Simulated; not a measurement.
# CuS₂: crystal structure

CuS₂ (space group Pnnm, No. 58), with a = 4.651 Å, b = 5.742 Å and c = 3.543 Å. The picture shows the structure after relaxing cell and atoms with PBEsol.

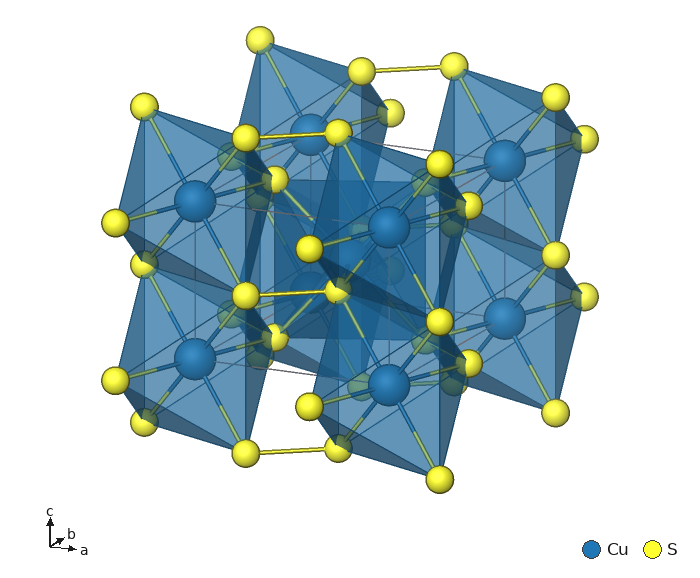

The Cu atoms sit inside the shaded polyhedra. Thin lines mark the conventional cell. Atoms beyond the cell are drawn where they complete the neighbours of those inside.

Around each Cu lie six S, at the corners of an octahedron, 2.40–2.41 Å away. The CuS₆ octahedra share edges and corners with one another. Each S is bound to three Cu and one S. The bonds link all atoms into one three-dimensional net.

With 2 formula units in a cell of 94.6 Å³ the density is 4.48 g/cm³. The run says nothing on whether this crystal structure is the stable one.

Measured cost: 1.7 min on 1 thread of AMD EPYC 9R14 (Zen 4), shared host (cell relaxation, PBEsol, CuS2, 6 atoms, k-mesh 8×7×11, cutoff 420 eV).
